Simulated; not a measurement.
# Formation energy and levels of the complex V_C-V_C in C (Fd-3m), part 2 of 2

Aim: at which Fermi levels does V_C-V_C in C (Fd-3m) change its charge? The model is a cell of 128 host atoms with 2 C taken out.

Place-levels on PBEsol runs: charge-transition levels and formation energies with image-charge correction and potential alignment at the atomic sites; PAW set soft_1.

So far: The structure; The runs of each charge state.

## (3) Levels against the band edges, PBEsol

A charged cell interacts with its images and the background, and its potential has another zero than the host's. place-levels removes the first by a point-charge model, screened by the static dielectric constant since the ions have relaxed around the charge, and the second by comparing potentials at atoms far from the defect.

The host is a run of the defect-free crystal in the same cutoffs, grids and k-points, so that basis and sampling errors cancel in part in the differences. The host is run in a cell of 2 atoms on a matching mesh. Its band edges are searched through the zone by a band path, so the gap is smaller than, or equal to, that on the mesh. Chemical potentials are energies per atom of C (diamond), run with the same functional and cutoff. Carbon is taken as diamond, which semilocal functionals can put about 0.1 eV an atom over graphite.

levels.point.yaml reads:

```yaml
host:
  run: host.point.run
states: [qm2.point.run, qm2_M2.point.run, qm1_M1.point.run, q0.point.run, q0_M2.point.run, qp1_M1.point.run, qp2.point.run, qp2_M2.point.run]
geometry_from:
  qm2.point.run: qm2.relax.run
  qm2_M2.point.run: qm2_M2.relax.run
  qm1_M1.point.run: qm1_M1.relax.run
  q0.point.run: q0.relax.run
  q0_M2.point.run: q0_M2.relax.run
  qp1_M1.point.run: qp1_M1.relax.run
  qp2.point.run: qp2.relax.run
  qp2_M2.point.run: qp2_M2.relax.run
  host.point.run: host.relax.run
chemical_potentials:
  C:
    energy: -246.668769
    dataset: "<sha256 of the dataset>"
epsilon: 5.87
static_epsilon: 5.87
vertical:
  - { from: qm2.point.run, to: qm2.point_neutral.run }
  - { from: qm2_M2.point.run, to: qm2_M2.point_neutral.run }
  - { from: qm1_M1.point.run, to: qm1_M1.point_neutral.run }
  - { from: qp1_M1.point.run, to: qp1_M1.point_neutral.run }
  - { from: qp2.point.run, to: qp2.point_neutral.run }
  - { from: qp2_M2.point.run, to: qp2_M2.point_neutral.run }
```

The run is started by

```bash
$ dft place-levels levels.point.yaml -- --threads 4 --pin off --max-ram 15073MiB
```

Output:

```text
[... repeated set-up lines and file paths are left out, and long positions are rounded to six places ...]
(+2/+1) 0.000 eV above the valence edge (-0.273 eV without the band-filling correction), 4.020 eV under the conduction edge
(+1/0) 0.679 eV above the valence edge, 3.341 eV under the conduction edge
(0/-1) 1.831 eV above the valence edge, 2.189 eV under the conduction edge
(-1/-2) 2.983 eV above the valence edge, 1.037 eV under the conduction edge
formation energy of charge +2: +8.666 eV with the Fermi level at the valence edge
formation energy of charge +1: +8.666 eV with the Fermi level at the valence edge
formation energy of charge 0: +9.346 eV with the Fermi level at the valence edge
formation energy of charge -1: +11.176 eV with the Fermi level at the valence edge
formation energy of charge -2: +14.159 eV with the Fermi level at the valence edge
vertical -2 to 0: no energy, since no alignment is typed
  the change from vertical[0].from (qm2.point.run) to vertical[0].to (qm2.point_neutral.run): by its potential at epsilon 5.87 it stands at 0.406 0.531 0.531, with an rms radius of about 2.5 Å (1.5 1.4 1.4 Å across the planes of the cell's vectors); [...]
vertical -2 to 0: no energy, since no alignment is typed
  the change from vertical[1].from (qm2_M2.point.run) to vertical[1].to (qm2_M2.point_neutral.run): by its potential at epsilon 5.87 it stands at 0.410 0.531 0.531, with an rms radius of about 2.5 Å (1.6 1.4 1.4 Å across the planes of the cell's vectors); [...]
vertical -1 to 0: no energy, since no alignment is typed
  the change from vertical[2].from (qm1_M1.point.run) to vertical[2].to (qm1_M1.point_neutral.run): by its potential at epsilon 5.87 it stands at 0.450 0.524 0.524, with an rms radius of about 2.5 Å (1.6 1.4 1.4 Å across the planes of the cell's vectors); [...]
vertical +1 to 0: no energy, since no alignment is typed
  the change from vertical[3].from (qp1_M1.point.run) to vertical[3].to (qp1_M1.point_neutral.run): by its potential at epsilon 5.87 it stands at 0.407 0.531 0.531, with an rms radius of about 2.6 Å (1.6 1.5 1.5 Å across the planes of the cell's vectors); [...]
vertical +2 to 0: no energy, since no alignment is typed
  the change from vertical[4].from (qp2.point.run) to vertical[4].to (qp2.point_neutral.run): by its potential at epsilon 5.87 it stands at 0.406 0.532 0.531, with an rms radius of about 2.7 Å (1.6 1.5 1.5 Å across the planes of the cell's vectors); [...]
vertical +2 to 0: no energy, since no alignment is typed
  the change from vertical[5].from (qp2_M2.point.run) to vertical[5].to (qp2_M2.point_neutral.run): by its potential at epsilon 5.87 it stands at 0.406 0.531 0.531, with an rms radius of about 3.4 Å (2.0 1.9 1.9 Å across the planes of the cell's vectors); [...]
  edges by pbesol, gap 4.020 eV; the host is sampled to repeats of 20.10 Å
  the defect's cells are sampled to repeats of 20.10 Å, like sampling
  charge +2: -31098.3926 eV with its correction of +0.581 eV, at epsilon 5.87, aligned at sites: -0.5006 eV, mean over 42 atomic sites at or beyond 5.03 Å from the defect at [0.4063, 0.5313, 0.5313], with +0.000000 for the charge's moments and without [...]
  charge +1: -31085.1321 eV with its correction of -0.035 eV, at epsilon 5.87, aligned at sites: -0.4306 eV, mean over 42 atomic sites at or beyond 5.03 Å from the defect at [0.4063, 0.5313, 0.5313], with +0.000000 for the charge's moments and without [...]
  charge 0: +0.000 eV for its dipole among its images, +0.000 omitted
  states[4] (q0_M2.point.run): levels filled in part (TS 0.005 eV): its energy is of no whole electron's
  charge -1: -31055.5543 eV with its correction of +0.711 eV, at epsilon 5.87, aligned at sites: -0.3151 eV, mean over 42 atomic sites at or beyond 5.03 Å from the defect at [0.4063, 0.5313, 0.5313], with -0.000183 for the charge's moments and without [...]
  charge -2: -31039.0376 eV with its correction of +2.123 eV, at epsilon 5.87, aligned at sites: -0.2701 eV, mean over 42 atomic sites at or beyond 5.03 Å from the defect at [0.4063, 0.5313, 0.5313], with +0.000000 for the charge's moments and without [...]
  states[0] (qm2.point.run): levels filled in part (TS 0.001 eV): its energy is of no whole electron's
  charge +2: states[7] (qp2_M2.point.run) stands 0.960 eV higher, with a moment of 2.00 μB against 0.00
  states[7] (qp2_M2.point.run): levels filled in part (TS 0.001 eV): its energy is of no whole electron's
  charge 0: states[3] (q0.point.run) stands 0.139 eV higher, with a moment of 0.00 μB against 2.00
  states[3] (q0.point.run): levels filled in part (TS 0.007 eV): its energy is of no whole electron's
  charge -2: states[1] (qm2_M2.point.run) stands 0.113 eV higher, with a moment of 2.00 μB against 0.00
  states[1] (qm2_M2.point.run): levels filled in part (TS 0.002 eV): its energy is of no whole electron's
  of states[6] (qp2.point.run): it parts from the run at its places by a charge that spreads by about 1.6 Å along one vector (1.4 Å or more is wide), by its potential at epsilon 5.87, taken for that of held ions (one typed too small widens it), where the cell [...]
  of states[5] (qp1_M1.point.run): it parts from the run at its places by a charge that spreads by about 1.6 Å along one vector (1.4 Å or more is wide), by its potential at epsilon 5.87, taken for that of held ions (one typed too small widens it), where the [...]
  of states[2] (qm1_M1.point.run): it parts from the run at its places by a charge that spreads by about 1.6 Å along one vector (1.4 Å or more is wide), by its potential at epsilon 5.87, taken for that of held ions (one typed too small widens it), where the [...]
  of states[0] (qm2.point.run): it parts from the run at its places by a charge that spreads by about 1.5 Å along one vector (1.4 Å or more is wide), by its potential at epsilon 5.87, taken for that of held ions (one typed too small widens it), where the cell [...]
  of states[7] (qp2_M2.point.run): it parts from the run at its places by a charge that spreads by about 2 Å along one vector (1.4 Å or more is wide), by its potential at epsilon 5.87, taken for that of held ions (one typed too small widens it), where the [...]
  of states[1] (qm2_M2.point.run): it parts from the run at its places by a charge that spreads by about 1.6 Å along one vector (1.4 Å or more is wide), by its potential at epsilon 5.87, taken for that of held ions (one typed too small widens it), where the [...]
  vertical[0].from (qm2.point.run): levels filled in part (TS 0.001 eV): its energy is of no whole electron's
  of vertical[0].from (qm2.point.run): it parts from the run at its places by a charge that spreads by about 1.5 Å along one vector (1.4 Å or more is wide), by its potential at epsilon 5.87, taken for that of held ions (one typed too small widens it), where [...]
  vertical[0].to (qm2.point_neutral.run): levels filled in part (TS 0.011 eV): its energy is of no whole electron's
  vertical[1].from (qm2_M2.point.run): levels filled in part (TS 0.002 eV): its energy is of no whole electron's
  of vertical[1].from (qm2_M2.point.run): it parts from the run at its places by a charge that spreads by about 1.6 Å along one vector (1.4 Å or more is wide), by its potential at epsilon 5.87, taken for that of held ions (one typed too small widens it), [...]
  vertical[1].to (qm2_M2.point_neutral.run): levels filled in part (TS 0.011 eV): its energy is of no whole electron's
  of vertical[2].from (qm1_M1.point.run): its moments are held at its close (magnetization.spin_locking), by a field of 0.043 eV a Bohr magneton, and its energy and levels are of the state that this holds: a run that lets them go can end lower; [...]
  vertical[2].to (qm1_M1.point_neutral.run): levels filled in part (TS 0.009 eV): its energy is of no whole electron's
  of vertical[3].from (qp1_M1.point.run): it parts from the run at its places by a charge that spreads by about 1.6 Å along one vector (1.4 Å or more is wide), by its potential at epsilon 5.87, taken for that of held ions (one typed too small widens it), [...]
  vertical[3].to (qp1_M1.point_neutral.run): levels filled in part (TS 0.009 eV): its energy is of no whole electron's
  of vertical[4].from (qp2.point.run): it parts from the run at its places by a charge that spreads by about 1.6 Å along one vector (1.4 Å or more is wide), by its potential at epsilon 5.87, taken for that of held ions (one typed too small widens it), where [...]
  vertical[4].to (qp2.point_neutral.run): levels filled in part (TS 0.011 eV): its energy is of no whole electron's
  vertical[5].from (qp2_M2.point.run): levels filled in part (TS 0.001 eV): its energy is of no whole electron's
  of vertical[5].from (qp2_M2.point.run): its moments are held at its close (magnetization.spin_locking), by a field of 0.567 eV a Bohr magneton, and its energy and levels are of the state that this holds: a run that lets them go can end lower; [...]
  vertical[5].to (qp2_M2.point_neutral.run): levels filled in part (TS 0.009 eV): its energy is of no whole electron's
```

Wall time 1.1 s (4 threads of Arm Neoverse V2, shared host).

Levels between the charges placed, in eV above the valence top:

```
        gap (eV)  (+2/+1)  (+1/0)  (0/−1)  (−1/−2)
PBEsol      4.02     0.00    0.68    1.83     2.98
```

Corrections by state:

```
charge  moment (μB)  image terms and alignment (eV)  band filling (eV)  ε used  over the lowest of its charge, as the program ranks them, band filling apart (eV)
    +2          0.0                           0.581             -0.273    5.87                                                                              0.000
    +1          1.0                          -0.035                  -    5.87                                                                              0.000
     0          2.0                           0.000                  -       -                                                                              0.000
    −1          1.0                           0.711                  -    5.87                                                                              0.000
    −2          0.0                           2.123                  -    5.87                                                                              0.000
    +2          2.0                           0.459                  -    5.87                                                                              0.960
     0          0.0                           0.000                  -       -                                                                              0.139
    −2          2.0                           2.113                  -    5.87                                                                              0.113
```

The charged structures listed were also run neutral, and place-levels reads from each pair, by the potential or the spins, how wide the charge is by which they differ; that can be the carrier of either run.

```csv
charge,rms radius (Å),spread where it is widest against the cell (Å),wide from (Å),reading
+2,2.7,1.64,1.42,wide
+1,2.6,1.56,1.42,wide
−1,2.5,1.55,1.42,wide
−2,2.5,1.47,1.42,wide
```

The neutral runs of these pairs need not share the spin of the lowest neutral state, and very wide values only mean spread over the cell.

From the program's caveats on the states, each cut to its opening words:

- charge +2, +1 (1 μB), −1 (1 μB), −2 (2 μB): it parts from the run at its places by a charge that spreads by about 1.6 Å along one vector (1.4 Å or more is wide), by its potential at epsilon 5.87, taken [...]
- charge +2: a band-filling correction moves a carrier to the host's band edge, which changes its energy by -0.273 eV
- charge −1 (1 μB): its moments are held at its close (magnetization.spin_locking), by a field of 0.043 eV a Bohr magneton, and its energy and levels are of the state that this [...]
- charge −2: it parts from the run at its places by a charge that spreads by about 1.5 Å along one vector (1.4 Å or more is wide), by its potential at epsilon 5.87, taken [...]
- charge +2 (2 μB): it parts from the run at its places by a charge that spreads by about 2 Å along one vector (1.4 Å or more is wide), by its potential at epsilon 5.87, taken for [...]
- charge +2 (2 μB): its moments are held at its close (magnetization.spin_locking), by a field of 0.567 eV a Bohr magneton, and its energy and levels are of the state that this [...]

Chemical potentials of the elements' reference phases, run alike. Formation energy by charge state (elemental references; gap 4.02 eV):

```
charge  at valence top (eV)  at conduction bottom (eV)  correction included (eV)
    +2                 8.67                      16.71                      0.31
    +1                 8.67                      12.69                     -0.03
     0                 9.35                       9.35                      0.00
    −1                11.18                       7.16                      0.71
    −2                14.16                       6.12                      2.12
```

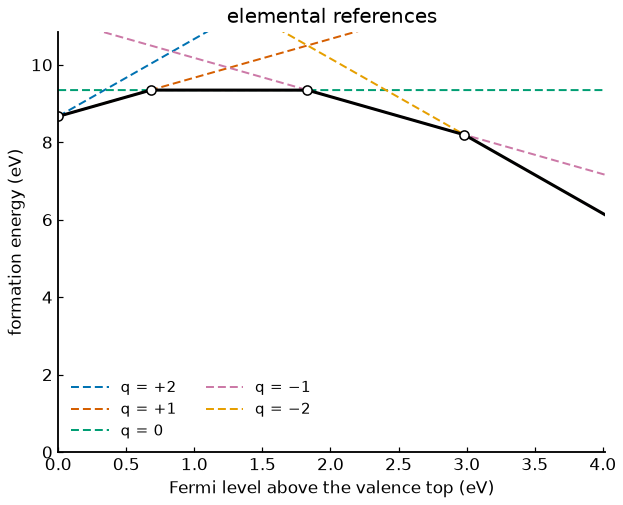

Formation energy against Fermi level; the thick line follows the lowest charge state and circles mark the transition levels.

Charge transition levels, in eV, zero at the valence-band top of the host:

```
         conduction bottom  valence top
V_C-V_C               4.02         0.00
```

```csv
,level,energy (eV)
V_C-V_C,(+2/+1),0.00
V_C-V_C,(+1/0),0.68
V_C-V_C,(0/−1),1.83
V_C-V_C,(−1/−2),2.98
```

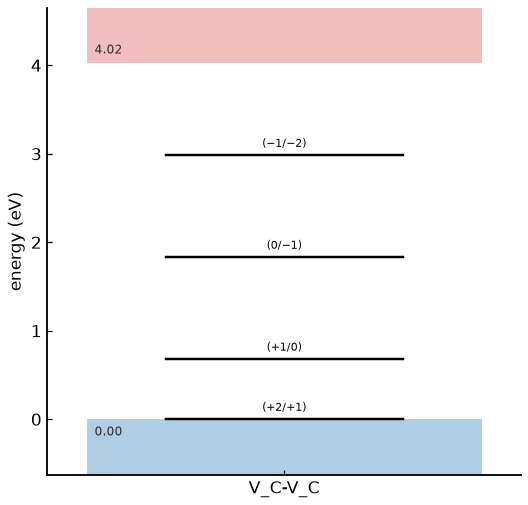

Charge transition levels. Shaded: valence and conduction bands.

## (4) Effect of the sampling

The relaxations' own energies give the levels at their sampling, for comparison.

levels.relax_mesh.yaml reads:

```yaml
host:
  run: host.relax.run
states: [qm2.relax.run, qm2_M2.relax.run, qm1_M1.relax.run, q0.relax.run, q0_M2.relax.run, qp1_M1.relax.run, qp2.relax.run, qp2_M2.relax.run]
chemical_potentials:
  C:
    energy: -246.668769
    dataset: "<sha256 of the dataset>"
```

The run is started by

```bash
$ dft place-levels levels.relax_mesh.yaml -- --threads 4 --pin off --max-ram 15073MiB
```

Output:

```text
(+2/+1) 0.028 eV beneath the valence edge (-0.254 eV without the band-filling correction), in the valence band
(+1/0) 0.703 eV above the valence edge, 3.307 eV under the conduction edge
(0/-1) 1.840 eV above the valence edge, 2.171 eV under the conduction edge
(-1/-2) 2.929 eV above the valence edge, 1.082 eV under the conduction edge
formation energy of charge +2: +7.859 eV with the Fermi level at the valence edge
formation energy of charge +1: +7.831 eV with the Fermi level at the valence edge
formation energy of charge 0: +8.534 eV with the Fermi level at the valence edge
formation energy of charge -1: +10.374 eV with the Fermi level at the valence edge
formation energy of charge -2: +13.303 eV with the Fermi level at the valence edge
  edges by pbesol, gap 4.011 eV; the host is sampled to repeats of 10.05 Å
[... the lines on each state left out ...]
```

Elapsed: 0.34 s, on 4 threads.

Levels between neighbouring charges, in eV above the valence top:

```csv
,gap (eV),(+2/+1),(+1/0),(0/−1),(−1/−2)
"one point at (¼, ¼, ¼)",4.01,-0.03,0.70,1.84,2.93
a 2×2×2 shifted mesh,4.02,0.00,0.68,1.83,2.98
```

Going from one point at (¼, ¼, ¼) to a 2×2×2 shifted mesh moves the levels that carry no band-filling term by up to 0.05 eV and formation energies against the elements by up to 0.86 eV; band-filling terms, which differ between samplings, are in these energies.

## (5) Outcome

```
gap of the host                                                             : 4.02 eV (PBEsol)
level (plus 2/plus 1)                                                       : 0.00 eV above the valence top (-0.27 eV above the valence top without the band-filling term)
level (plus 1/0)                                                            : 0.68 eV above the valence top
level (0/minus 1)                                                           : 1.83 eV above the valence top
level (minus 1/minus 2)                                                     : 2.98 eV above the valence top
lowest of the charges placed, just above the valence top (0.02 eV)          : +1
lowest of the charges placed, just below the conduction bottom (0.02 eV)    : −2
lowest formation energy at mid-gap of the charges run, elemental references : 9.17 eV
```

**Reading.** Of the charges placed (−2, −1, 0, +1 and +2), the lowest changes at 0.68 eV (+1/0), 1.83 eV (0/−1) and 2.98 eV (−1/−2) above the valence top, in a gap of 4.02 eV. (−1/−2) lies nearer to a band edge than the share of the finite-size correction in it (1.41 eV), and that correction holds for a localised charge alone. Charges below −2 were not placed, so these runs say nothing of levels that involve them. States placed: +2 at 0 μB and 2 μB; +1 at 1 μB; 0 at 2 μB and 0 μB; −1 at 1 μB; −2 at 0 μB and 2 μB. Other spin states or structures, where not listed, weren't placed. The program finds carriers beyond a band edge of the host and adds a band-filling term at charge +2 (-0.27 eV); steps to such a charge show no bound level, and a defect level inside a band would be read the same way. Corrections reach 2.1 eV, so the cell is small for these charges and their levels are rough. Going from one point at (¼, ¼, ¼) to a 2×2×2 shifted mesh moves the levels that carry no band-filling term by up to 0.05 eV and formation energies against the elements by up to 0.86 eV; band-filling terms, which differ between samplings, are in these energies. Keep in mind: PBEsol makes the gap too small and tends to spread out bound carriers; force components of up to 0.61 eV/Å remain in a run at the final settings.

Calculation against experiment:

| quantity | measured | PBEsol |
| --- | --- | --- |
| band gap (least gap of the host) (eV) | 5.5 | 4.02 (-1.48 eV) |

Measured values from arxiv:1902.02958 (2019).

Verdict: The band gap is off by -1.48 eV: a clear miss. Local and semilocal functionals usually give gaps below the measured ones. Zero-point and thermal motion shift the measured gap.

[Logs are printed without paths, hosts, clocks, repeated set-up lines and the standing remarks that a program may print on its own settings, such as how far it seeks lower states.]

[Hosts, paths, dates, database ids (printed as entryN), source tags and the programs' standing remarks are cut or masked in the printed files.]

[Where a table of states has a column of steps, it counts the stored structures, which are thinned; the runs took as many ionic steps or more.]

[A defect's name tells the site on which it was built; relaxed atoms can leave that site.]

[For some hosts the program warned that the k-mesh of the response run may be too coarse for force constants and the static dielectric constant; such warnings are not shown here.]
